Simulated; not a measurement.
# NHS₂ (singlet): RKS PBE0, RPA-PBE over a scan of the distance N1–S2, cc-pVDZ

Aim: run NHS₂ (singlet) with these functionals over a scan of the distance N1–S2, and hold them against the top wave-function level at the same points.

Computed with an electronic-structure code, Gaussian basis. Level: cc-pVDZ, all electrons in the functionals, frozen cores in the correlation of double hybrids and RPA.

To be run: RKS PBE0, RPA-PBE, at 1.305 Å; 1.435 Å; 1.617 Å; 1.769 Å; 1.933 Å; 2.275 Å; 2.566 Å; 3.061 Å; 3.577 Å; 4.320 Å; 5.479 Å.

33 further runs of the same task are left out: 10 for a known fault of the program, 1 for a mislabelled method, 19 that didn't finish, 3 set aside as unsound or not needed.

## 1. What is computed

The geometry derives from a PBE0/def2-TZVP stationary point (not a proven minimum). One bond is set to the value named and the two fragments are kept rigid.

4 atoms, charge 0, spin multiplicity 1.

Atoms are counted from 1 here; the program's logs count them from 0.

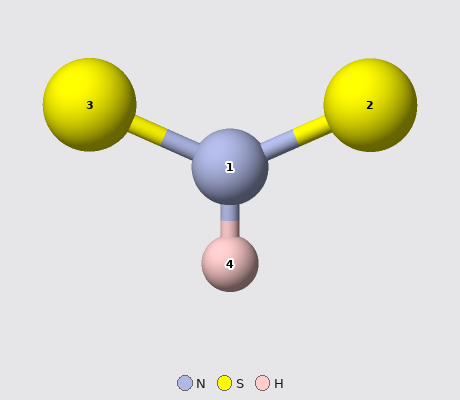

The structure; nitrogen light blue, sulfur yellow, hydrogen pink; atoms are numbered from 1 in the order of the file.

No dispersion term is added.

The geometry shown and the zero of energy belong to the point 1.617 Å. The yardstick, UCCSD(T), and other wave-function levels (R restricted, U unrestricted, valence and pair active spaces) come from earlier runs.

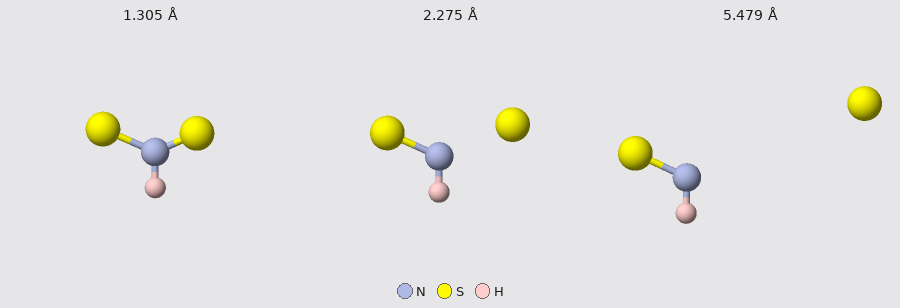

Three points of the scan; sticks are drawn by distance.

## 2. RKS PBE0, 1.305 Å

in.yaml

```yaml
crystal:
  periodic: [false, false, false]
  atoms:
    - {symbol: N, position_ang: [0.000000, -0.466520, -0.115688]}
    - {symbol: S, position_ang: [0.000000, 0.062007, -1.308871]}
    - {symbol: S, position_ang: [0.000000, 0.188492, 1.363043]}
    - {symbol: H, position_ang: [0.000000, -1.486046, -0.115688]}
basis:
  gaussian: {orbitals: cc-pVDZ}
hamiltonian: {xc: {name: PBE0}}
```

Started as:

```
$ dft run in.yaml --threads 1 --pin off --events-out ev --progress --plain --max-ram 2393MiB
```

What it wrote:

```text
Functional definition: PBE0
  name "PBE0"
  cite "Adamo & Barone, J. Chem. Phys. 110, 6158 (1999) doi:10.1063/1.478522"
  cite "Perdew, Burke & Ernzerhof, Phys. Rev. Lett. 77, 3865 (1996) doi:10.1103/PhysRevLett.77.3865"
  parent pbe
  parameter a = 0.25
  parameter kappa = 0.804
  parameter beta = 0.06672455060314922
  exchange = (1 - a)*pbe_x(kappa = kappa, mu = beta*pi^2/3) + a*exact_x
  correlation = pbe_c(beta = beta)
565 factors; integrals over basis functions are off by at most 1.3e-3 eV
mean field evaluation 1: about -23160.4304 eV, gradient 2.9e1 eV
mean field evaluation 2: about -23158.2658 eV, gradient 4.1e1 eV
mean field evaluation 4: about -23162.1861 eV, gradient 3.9e0 eV
mean field evaluation 8: about -23162.4234 eV, gradient 2.2e-1 eV
mean field evaluation 16: about -23162.4236 eV, gradient 2.4e-5 eV
mean field -23162.42358605 eV, -851.2033667328 hartree, gradient 2.4e-5 eV, S^2 0.000000; 0 other end points of the search recorded, 0 dependent functions left out
reference -23162.42360403 eV, -851.2033673935 hartree; 20, 20 occupied and 35, 35 virtual orbitals, 565 factors
Total energy: -23162.42360403 eV, -851.2033673935 hartree
```

Wall time 1.4 s (1 thread of Arm Neoverse V2, shared host).

## 3. RKS PBE0, 1.435 Å

in.yaml

```yaml
crystal:
  periodic: [false, false, false]
  atoms:
    - {symbol: N, position_ang: [0.000000, -0.487851, -0.067532]}
    - {symbol: S, position_ang: [0.000000, 0.093326, -1.379576]}
    - {symbol: S, position_ang: [0.000000, 0.167161, 1.411199]}
    - {symbol: H, position_ang: [0.000000, -1.507377, -0.067532]}
basis:
  gaussian: {orbitals: cc-pVDZ}
hamiltonian: {xc: {name: PBE0}}
```

Launched as before.

What it wrote:

```text
Functional definition: PBE0
  name "PBE0"
  cite "Adamo & Barone, J. Chem. Phys. 110, 6158 (1999) doi:10.1063/1.478522"
  cite "Perdew, Burke & Ernzerhof, Phys. Rev. Lett. 77, 3865 (1996) doi:10.1103/PhysRevLett.77.3865"
  parent pbe
  parameter a = 0.25
  parameter kappa = 0.804
  parameter beta = 0.06672455060314922
  exchange = (1 - a)*pbe_x(kappa = kappa, mu = beta*pi^2/3) + a*exact_x
  correlation = pbe_c(beta = beta)
566 factors; integrals over basis functions are off by at most 1.4e-3 eV
mean field evaluation 1: about -23163.8328 eV, gradient 2.3e1 eV
mean field evaluation 2: about -23162.3587 eV, gradient 3.3e1 eV
mean field evaluation 4: about -23164.9017 eV, gradient 2.9e0 eV
mean field evaluation 8: about -23165.1005 eV, gradient 2.2e-1 eV
mean field evaluation 16: about -23165.1006 eV, gradient 2.0e-5 eV
mean field -23165.10061413 eV, -851.3017457002 hartree, gradient 2.0e-5 eV, S^2 0.000000; 0 other end points of the search recorded, 0 dependent functions left out
reference -23165.10063251 eV, -851.3017463758 hartree; 20, 20 occupied and 35, 35 virtual orbitals, 566 factors
Total energy: -23165.10063251 eV, -851.3017463758 hartree
```

It took 1.4 s on 1 thread of Arm Neoverse V2, shared host.

## 4. RKS PBE0, 1.617 Å

in.yaml

```yaml
crystal:
  periodic: [false, false, false]
  atoms:
    - {symbol: N, position_ang: [0.000000, -0.517765, 0.000000]}
    - {symbol: S, position_ang: [0.000000, 0.137247, -1.478731]}
    - {symbol: S, position_ang: [0.000000, 0.137247, 1.478731]}
    - {symbol: H, position_ang: [0.000000, -1.537291, 0.000000]}
basis:
  gaussian: {orbitals: cc-pVDZ}
hamiltonian: {xc: {name: PBE0}}
```

Launched as before.

What it wrote:

```text
Functional definition: PBE0
  name "PBE0"
  cite "Adamo & Barone, J. Chem. Phys. 110, 6158 (1999) doi:10.1063/1.478522"
  cite "Perdew, Burke & Ernzerhof, Phys. Rev. Lett. 77, 3865 (1996) doi:10.1103/PhysRevLett.77.3865"
  parent pbe
  parameter a = 0.25
  parameter kappa = 0.804
  parameter beta = 0.06672455060314922
  exchange = (1 - a)*pbe_x(kappa = kappa, mu = beta*pi^2/3) + a*exact_x
  correlation = pbe_c(beta = beta)
565 factors; integrals over basis functions are off by at most 1.4e-3 eV
mean field evaluation 1: about -23165.3415 eV, gradient 1.8e1 eV
mean field evaluation 2: about -23164.3404 eV, gradient 2.8e1 eV
mean field evaluation 4: about -23165.9884 eV, gradient 3.7e-1 eV
mean field evaluation 8: about -23166.1373 eV, gradient 7.1e-2 eV
mean field evaluation 16: about -23166.1373 eV, gradient 1.2e-5 eV
mean field -23166.13734109 eV, -851.3398447131 hartree, gradient 1.1e-5 eV, S^2 0.000000; 0 other end points of the search recorded, 0 dependent functions left out
reference -23166.13735932 eV, -851.3398453831 hartree; 20, 20 occupied and 35, 35 virtual orbitals, 565 factors
Total energy: -23166.13735932 eV, -851.3398453831 hartree
```

Run time: 1.4 s. Hardware: 1 thread of Arm Neoverse V2, shared host.

## 5. RKS PBE0, 1.769 Å

in.yaml

```yaml
crystal:
  periodic: [false, false, false]
  atoms:
    - {symbol: N, position_ang: [0.000000, -0.542655, 0.056191]}
    - {symbol: S, position_ang: [0.000000, 0.173792, -1.561234]}
    - {symbol: S, position_ang: [0.000000, 0.112357, 1.534922]}
    - {symbol: H, position_ang: [0.000000, -1.562181, 0.056191]}
basis:
  gaussian: {orbitals: cc-pVDZ}
hamiltonian: {xc: {name: PBE0}}
```

The command is unchanged.

What it wrote:

```text
Functional definition: PBE0
  name "PBE0"
  cite "Adamo & Barone, J. Chem. Phys. 110, 6158 (1999) doi:10.1063/1.478522"
  cite "Perdew, Burke & Ernzerhof, Phys. Rev. Lett. 77, 3865 (1996) doi:10.1103/PhysRevLett.77.3865"
  parent pbe
  parameter a = 0.25
  parameter kappa = 0.804
  parameter beta = 0.06672455060314922
  exchange = (1 - a)*pbe_x(kappa = kappa, mu = beta*pi^2/3) + a*exact_x
  correlation = pbe_c(beta = beta)
566 factors; integrals over basis functions are off by at most 1.4e-3 eV
mean field evaluation 1: about -23165.0420 eV, gradient 1.8e1 eV
mean field evaluation 2: about -23163.2261 eV, gradient 3.2e1 eV
mean field evaluation 4: about -23165.7230 eV, gradient 4.4e0 eV
mean field evaluation 8: about -23165.9240 eV, gradient 1.9e-1 eV
mean field evaluation 16: about -23165.9241 eV, gradient 3.8e-5 eV
mean field -23165.92411410 eV, -851.3320087657 hartree, gradient 3.8e-5 eV, S^2 0.000000; 0 other end points of the search recorded, 0 dependent functions left out
reference -23165.92413224 eV, -851.3320094324 hartree; 20, 20 occupied and 35, 35 virtual orbitals, 566 factors
Total energy: -23165.92413224 eV, -851.3320094324 hartree
```

Run time: 1.5 s. Hardware: 1 thread of Arm Neoverse V2, shared host.

From 1.617 Å: +0.213 eV.

## 6. RKS PBE0, 1.933 Å

in.yaml

```yaml
crystal:
  periodic: [false, false, false]
  atoms:
    - {symbol: N, position_ang: [0.000000, -0.569565, 0.116942]}
    - {symbol: S, position_ang: [0.000000, 0.213303, -1.650431]}
    - {symbol: S, position_ang: [0.000000, 0.085447, 1.595673]}
    - {symbol: H, position_ang: [0.000000, -1.589091, 0.116942]}
basis:
  gaussian: {orbitals: cc-pVDZ}
hamiltonian: {xc: {name: PBE0}}
```

Launched as before.

What it wrote:

```text
Functional definition: PBE0
  name "PBE0"
  cite "Adamo & Barone, J. Chem. Phys. 110, 6158 (1999) doi:10.1063/1.478522"
  cite "Perdew, Burke & Ernzerhof, Phys. Rev. Lett. 77, 3865 (1996) doi:10.1103/PhysRevLett.77.3865"
  parent pbe
  parameter a = 0.25
  parameter kappa = 0.804
  parameter beta = 0.06672455060314922
  exchange = (1 - a)*pbe_x(kappa = kappa, mu = beta*pi^2/3) + a*exact_x
  correlation = pbe_c(beta = beta)
567 factors; integrals over basis functions are off by at most 1.4e-3 eV
mean field evaluation 1: about -23163.8552 eV, gradient 2.2e1 eV
mean field evaluation 2: about -23158.2497 eV, gradient 4.4e1 eV
mean field evaluation 4: about -23165.0390 eV, gradient 6.5e0 eV
mean field evaluation 8: about -23165.2952 eV, gradient 1.9e-1 eV
mean field evaluation 16: about -23165.2954 eV, gradient 3.6e-5 eV
mean field -23165.29538314 eV, -851.3089033291 hartree, gradient 3.5e-5 eV, S^2 0.000000; 0 other end points of the search recorded, 0 dependent functions left out
reference -23165.29540133 eV, -851.3089039979 hartree; 20, 20 occupied and 35, 35 virtual orbitals, 567 factors
Total energy: -23165.29540133 eV, -851.3089039979 hartree
```

Wall time 1.5 s (1 thread of Arm Neoverse V2, shared host).

From 1.617 Å: +0.842 eV.

## 7. RKS PBE0, 2.275 Å

in.yaml

```yaml
crystal:
  periodic: [false, false, false]
  atoms:
    - {symbol: N, position_ang: [0.000000, -0.625681, 0.243629]}
    - {symbol: S, position_ang: [0.000000, 0.295697, -1.836440]}
    - {symbol: S, position_ang: [0.000000, 0.029331, 1.722360]}
    - {symbol: H, position_ang: [0.000000, -1.645207, 0.243629]}
basis:
  gaussian: {orbitals: cc-pVDZ}
hamiltonian: {xc: {name: PBE0}}
```

Same command.

What it wrote:

```text
Functional definition: PBE0
  name "PBE0"
  cite "Adamo & Barone, J. Chem. Phys. 110, 6158 (1999) doi:10.1063/1.478522"
  cite "Perdew, Burke & Ernzerhof, Phys. Rev. Lett. 77, 3865 (1996) doi:10.1103/PhysRevLett.77.3865"
  parent pbe
  parameter a = 0.25
  parameter kappa = 0.804
  parameter beta = 0.06672455060314922
  exchange = (1 - a)*pbe_x(kappa = kappa, mu = beta*pi^2/3) + a*exact_x
  correlation = pbe_c(beta = beta)
567 factors; integrals over basis functions are off by at most 1.5e-3 eV
mean field evaluation 1: about -23159.6802 eV, gradient 3.5e1 eV
mean field evaluation 2: about -23129.6658 eV, gradient 8.5e1 eV
mean field evaluation 4: about -23160.6026 eV, gradient 2.9e1 eV
mean field evaluation 8: about -23163.8053 eV, gradient 6.7e-1 eV
mean field evaluation 16: about -23163.8076 eV, gradient 5.2e-4 eV
mean field -23163.80759945 eV, -851.2542282872 hartree, gradient 1.4e-5 eV, S^2 0.000000; 0 other end points of the search recorded, 0 dependent functions left out
reference -23163.80761800 eV, -851.2542289686 hartree; 20, 20 occupied and 35, 35 virtual orbitals, 567 factors
Total energy: -23163.80761800 eV, -851.2542289686 hartree
```

Wall time 1.6 s (1 thread of Arm Neoverse V2, shared host).

From 1.617 Å: +2.330 eV.

## 8. RKS PBE0, 2.566 Å

in.yaml

```yaml
crystal:
  periodic: [false, false, false]
  atoms:
    - {symbol: N, position_ang: [0.000000, -0.673430, 0.351424]}
    - {symbol: S, position_ang: [0.000000, 0.365804, -1.994711]}
    - {symbol: S, position_ang: [0.000000, -0.018418, 1.830155]}
    - {symbol: H, position_ang: [0.000000, -1.692956, 0.351424]}
basis:
  gaussian: {orbitals: cc-pVDZ}
hamiltonian: {xc: {name: PBE0}}
```

Same command.

What it wrote:

```text
Functional definition: PBE0
  name "PBE0"
  cite "Adamo & Barone, J. Chem. Phys. 110, 6158 (1999) doi:10.1063/1.478522"
  cite "Perdew, Burke & Ernzerhof, Phys. Rev. Lett. 77, 3865 (1996) doi:10.1103/PhysRevLett.77.3865"
  parent pbe
  parameter a = 0.25
  parameter kappa = 0.804
  parameter beta = 0.06672455060314922
  exchange = (1 - a)*pbe_x(kappa = kappa, mu = beta*pi^2/3) + a*exact_x
  correlation = pbe_c(beta = beta)
567 factors; integrals over basis functions are off by at most 1.5e-3 eV
mean field evaluation 1: about -23153.6847 eV, gradient 5.0e1 eV
mean field evaluation 2: about -23030.7261 eV, gradient 1.3e2 eV
mean field evaluation 4: about -23154.0489 eV, gradient 4.8e1 eV
mean field evaluation 8: about -23162.7119 eV, gradient 1.4e0 eV
mean field evaluation 16: about -23162.8272 eV, gradient 5.1e-3 eV
mean field -23162.82721156 eV, -851.2181996965 hartree, gradient 3.4e-5 eV, S^2 0.000000; 0 other end points of the search recorded, 0 dependent functions left out
reference -23162.82723048 eV, -851.2182003918 hartree; 20, 20 occupied and 35, 35 virtual orbitals, 567 factors
Total energy: -23162.82723048 eV, -851.2182003918 hartree
```

Run time: 1.6 s. Hardware: 1 thread of Arm Neoverse V2, shared host.

From 1.617 Å: +3.310 eV.

## 9. RKS PBE0, 3.061 Å

in.yaml

```yaml
crystal:
  periodic: [false, false, false]
  atoms:
    - {symbol: N, position_ang: [0.000000, -0.754651, 0.534787]}
    - {symbol: S, position_ang: [0.000000, 0.485058, -2.263935]}
    - {symbol: S, position_ang: [0.000000, -0.099639, 2.013518]}
    - {symbol: H, position_ang: [0.000000, -1.774177, 0.534787]}
basis:
  gaussian: {orbitals: cc-pVDZ}
hamiltonian: {xc: {name: PBE0}}
```

Same command.

What it wrote (excerpt; [...] marks lines left out):

```text
Functional definition: PBE0
  name "PBE0"
  cite "Adamo & Barone, J. Chem. Phys. 110, 6158 (1999) doi:10.1063/1.478522"
  cite "Perdew, Burke & Ernzerhof, Phys. Rev. Lett. 77, 3865 (1996) doi:10.1103/PhysRevLett.77.3865"
  parent pbe
[...]
569 factors; integrals over basis functions are off by at most 1.5e-3 eV
[...]
mean field -23161.92716624 eV, -851.1851236412 hartree, gradient 3.9e-5 eV, S^2 0.000000; 4 other end points of the search recorded, 0 dependent functions left out
reference -23161.92718565 eV, -851.1851243546 hartree; 20, 20 occupied and 35, 35 virtual orbitals, 569 factors
Total energy: -23161.92718565 eV, -851.1851243546 hartree
```

Wall time 2.6 s (1 thread of Arm Neoverse V2, shared host).

From 1.617 Å: +4.210 eV.

## 10. RKS PBE0, 3.577 Å

in.yaml

```yaml
crystal:
  periodic: [false, false, false]
  atoms:
    - {symbol: N, position_ang: [0.000000, -0.839319, 0.725929]}
    - {symbol: S, position_ang: [0.000000, 0.609371, -2.544580]}
    - {symbol: S, position_ang: [0.000000, -0.184307, 2.204660]}
    - {symbol: H, position_ang: [0.000000, -1.858845, 0.725929]}
basis:
  gaussian: {orbitals: cc-pVDZ}
hamiltonian: {xc: {name: PBE0}}
```

Launched as before.

What it wrote (excerpt; [...] marks lines left out):

```text
Functional definition: PBE0
  name "PBE0"
  cite "Adamo & Barone, J. Chem. Phys. 110, 6158 (1999) doi:10.1063/1.478522"
  cite "Perdew, Burke & Ernzerhof, Phys. Rev. Lett. 77, 3865 (1996) doi:10.1103/PhysRevLett.77.3865"
  parent pbe
[...]
569 factors; integrals over basis functions are off by at most 1.5e-3 eV
[...]
mean field -23161.56716498 eV, -851.1718938390 hartree, gradient 1.0e-6 eV, S^2 0.000000; 4 other end points of the search recorded, 0 dependent functions left out
reference -23161.56718530 eV, -851.1718945855 hartree; 20, 20 occupied and 35, 35 virtual orbitals, 569 factors
Total energy: -23161.56718530 eV, -851.1718945855 hartree
```

Wall time 3.3 s (1 thread of Arm Neoverse V2, shared host).

From 1.617 Å: +4.570 eV.

## 11. RKS PBE0, 4.320 Å

in.yaml

```yaml
crystal:
  periodic: [false, false, false]
  atoms:
    - {symbol: N, position_ang: [0.000000, -0.961233, 1.001158]}
    - {symbol: S, position_ang: [0.000000, 0.788373, -2.948688]}
    - {symbol: S, position_ang: [0.000000, -0.306221, 2.479889]}
    - {symbol: H, position_ang: [0.000000, -1.980759, 1.001158]}
basis:
  gaussian: {orbitals: cc-pVDZ}
hamiltonian: {xc: {name: PBE0}}
```

Same command.

What it wrote (excerpt; [...] marks lines left out):

```text
Functional definition: PBE0
  name "PBE0"
  cite "Adamo & Barone, J. Chem. Phys. 110, 6158 (1999) doi:10.1063/1.478522"
  cite "Perdew, Burke & Ernzerhof, Phys. Rev. Lett. 77, 3865 (1996) doi:10.1103/PhysRevLett.77.3865"
  parent pbe
[...]
566 factors; integrals over basis functions are off by at most 1.5e-3 eV
[...]
mean field -23161.37885569 eV, -851.1649736001 hartree, gradient 8.1e-6 eV, S^2 0.000000; 3 other end points of the search recorded, 0 dependent functions left out
reference -23161.37887768 eV, -851.1649744082 hartree; 20, 20 occupied and 35, 35 virtual orbitals, 566 factors
Total energy: -23161.37887768 eV, -851.1649744082 hartree
```

Run time: 2.9 s. Hardware: 1 thread of Arm Neoverse V2, shared host.

From 1.617 Å: +4.758 eV.

## 12. RKS PBE0, 5.479 Å

in.yaml

```yaml
crystal:
  periodic: [false, false, false]
  atoms:
    - {symbol: N, position_ang: [0.000000, -1.151406, 1.430486]}
    - {symbol: S, position_ang: [0.000000, 1.067596, -3.579052]}
    - {symbol: S, position_ang: [0.000000, -0.496394, 2.909217]}
    - {symbol: H, position_ang: [0.000000, -2.170932, 1.430486]}
basis:
  gaussian: {orbitals: cc-pVDZ}
hamiltonian: {xc: {name: PBE0}}
```

The command is unchanged.

What it wrote (excerpt; [...] marks lines left out):

```text
Functional definition: PBE0
  name "PBE0"
  cite "Adamo & Barone, J. Chem. Phys. 110, 6158 (1999) doi:10.1063/1.478522"
  cite "Perdew, Burke & Ernzerhof, Phys. Rev. Lett. 77, 3865 (1996) doi:10.1103/PhysRevLett.77.3865"
  parent pbe
[...]
566 factors; integrals over basis functions are off by at most 1.5e-3 eV
[...]
mean field -23161.31139195 eV, -851.1624943535 hartree, gradient 2.7e-6 eV, S^2 0.000000; 8 other end points of the search recorded, 0 dependent functions left out
reference -23161.31141642 eV, -851.1624952526 hartree; 20, 20 occupied and 35, 35 virtual orbitals, 566 factors
Total energy: -23161.31141642 eV, -851.1624952526 hartree
```

Run time: 5.5 s. Hardware: 1 thread of Arm Neoverse V2, shared host.

From 1.617 Å: +4.826 eV.

## 13. RPA-PBE, 1.305 Å

in.yaml

```yaml
crystal:
  periodic: [false, false, false]
  atoms:
    - {symbol: N, position_ang: [0.000000, -0.466520, -0.115688]}
    - {symbol: S, position_ang: [0.000000, 0.062007, -1.308871]}
    - {symbol: S, position_ang: [0.000000, 0.188492, 1.363043]}
    - {symbol: H, position_ang: [0.000000, -1.486046, -0.115688]}
basis:
  gaussian: {orbitals: cc-pVDZ}
magnetization: {spin_polarized: true, initial_magnetization: 0}
hamiltonian: {xc: {name: PBE}}
correlation: {method: rpa, electrons: outside_noble_gas}
```

Launched as before.

What it wrote (excerpt; [...] marks lines left out):

```text
Functional definition: PBE
  name "PBE"
  cite "Perdew, Burke & Ernzerhof, Phys. Rev. Lett. 77, 3865 (1996) doi:10.1103/PhysRevLett.77.3865"
  parent pbe
[...]
565 factors; integrals over basis functions are off by at most 1.3e-3 eV
[...]
mean field -23160.82551524 eV, -851.1446387137 hartree, gradient 6.4e-6 eV, S^2 0.000000; 6 other end points of the search recorded, 0 dependent functions left out
11 core orbitals not correlated: weight in the atoms' cores, before any rotation towards them, 1.000 or more for the frozen orbitals, at most 0.000 for the correlated occupied ones
reference -23125.65025902 eV, -849.8519718903 hartree; 9, 9 occupied and 35, 35 virtual orbitals, 565 factors
Total energy: -23143.80109399 eV, -850.5190027724 hartree
```

Wall time 6 s (1 thread of Arm Neoverse V2, shared host).

From the report: ⟨S²⟩ of the determinant 0.000 (pure singlet: 0.00).

## 14. RPA-PBE, 1.435 Å

in.yaml

```yaml
crystal:
  periodic: [false, false, false]
  atoms:
    - {symbol: N, position_ang: [0.000000, -0.487851, -0.067532]}
    - {symbol: S, position_ang: [0.000000, 0.093326, -1.379576]}
    - {symbol: S, position_ang: [0.000000, 0.167161, 1.411199]}
    - {symbol: H, position_ang: [0.000000, -1.507377, -0.067532]}
basis:
  gaussian: {orbitals: cc-pVDZ}
magnetization: {spin_polarized: true, initial_magnetization: 0}
hamiltonian: {xc: {name: PBE}}
correlation: {method: rpa, electrons: outside_noble_gas}
```

The command is unchanged.

What it wrote (excerpt; [...] marks lines left out):

```text
Functional definition: PBE
  name "PBE"
  cite "Perdew, Burke & Ernzerhof, Phys. Rev. Lett. 77, 3865 (1996) doi:10.1103/PhysRevLett.77.3865"
  parent pbe
[...]
566 factors; integrals over basis functions are off by at most 1.4e-3 eV
[...]
mean field -23163.59566793 eV, -851.2464399473 hartree, gradient 5.4e-6 eV, S^2 0.000000; 8 other end points of the search recorded, 0 dependent functions left out
11 core orbitals not correlated: weight in the atoms' cores, before any rotation towards them, 1.000 or more for the frozen orbitals, at most 0.000 for the correlated occupied ones
reference -23128.25010158 eV, -849.9475143420 hartree; 9, 9 occupied and 35, 35 virtual orbitals, 566 factors
Total energy: -23146.71580794 eV, -850.6261165344 hartree
```

It took 8.5 s on 1 thread of Arm Neoverse V2, shared host.

From the report: ⟨S²⟩ of the determinant 0.000 (pure singlet: 0.00).

## 15. RPA-PBE, 1.617 Å

in.yaml

```yaml
crystal:
  periodic: [false, false, false]
  atoms:
    - {symbol: N, position_ang: [0.000000, -0.517765, 0.000000]}
    - {symbol: S, position_ang: [0.000000, 0.137247, -1.478731]}
    - {symbol: S, position_ang: [0.000000, 0.137247, 1.478731]}
    - {symbol: H, position_ang: [0.000000, -1.537291, 0.000000]}
basis:
  gaussian: {orbitals: cc-pVDZ}
magnetization: {spin_polarized: true, initial_magnetization: 0}
hamiltonian: {xc: {name: PBE}}
correlation: {method: rpa, electrons: outside_noble_gas}
```

Same command.

What it wrote (excerpt; [...] marks lines left out):

```text
Functional definition: PBE
  name "PBE"
  cite "Perdew, Burke & Ernzerhof, Phys. Rev. Lett. 77, 3865 (1996) doi:10.1103/PhysRevLett.77.3865"
  parent pbe
[...]
565 factors; integrals over basis functions are off by at most 1.4e-3 eV
[...]
mean field -23164.77584663 eV, -851.2898107147 hartree, gradient 6.3e-6 eV, S^2 0.000000; 10 other end points of the search recorded, 0 dependent functions left out
11 core orbitals not correlated: weight in the atoms' cores, before any rotation towards them, 1.000 or more for the frozen orbitals, at most 0.000 for the correlated occupied ones
reference -23129.10166911 eV, -849.9788088717 hartree; 9, 9 occupied and 35, 35 virtual orbitals, 565 factors
Total energy: -23148.03087320 eV, -850.6744442913 hartree
```

Wall time 8 s (1 thread of Arm Neoverse V2, shared host).

From the report: ⟨S²⟩ of the determinant 0.000 (pure singlet: 0.00).

[end of part 1 of 2]
